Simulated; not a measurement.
# Mode Grüneisen parameters of W

Tungsten (W), cubic, space group Im3̄m (No. 229), with a = 3.154 Å. Phonons computed with PBEsol by density-functional perturbation theory on 4 × 4 × 4 wavevectors.

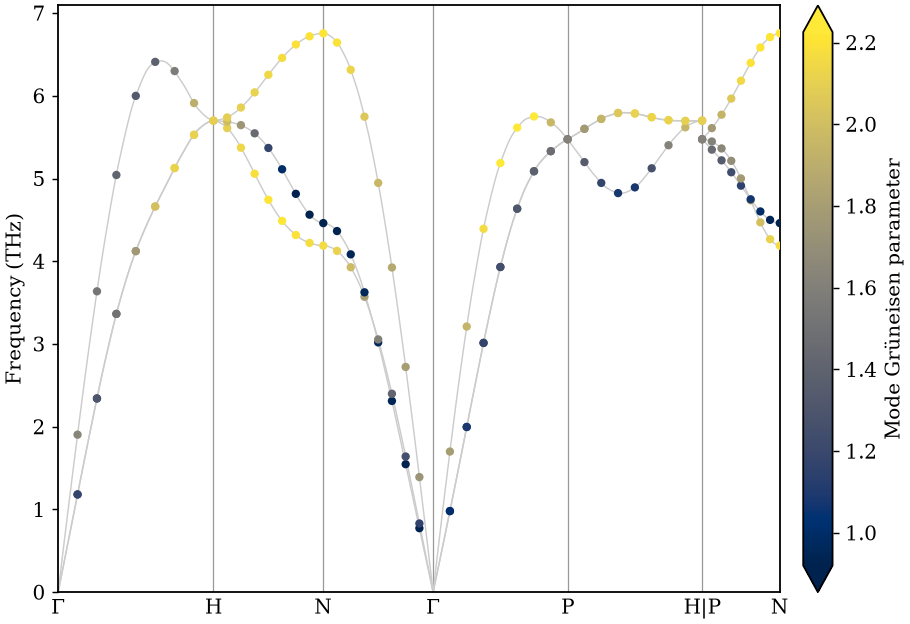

The Grüneisen parameter of a mode, −d ln ω / d ln V, tells how its frequency responds to a change of volume; here it comes from phonons at 98.5 and 101.5 % of the volume. Apart from Γ itself it runs on this path from 0.90 (between Γ and N, about 13 % of the way from Γ, 0.77 THz) to 2.40 (between P and Γ, about 38 % of the way from P, 5.62 THz). All the modes shown soften when the crystal expands.

Measured cost: 72 s on 8 threads of Arm Neoverse V1, shared host (DFPT phonons, PBEsol, W, 1 atom, k-mesh 20×20×20, cutoff 420 eV, q-mesh 4×4×4).
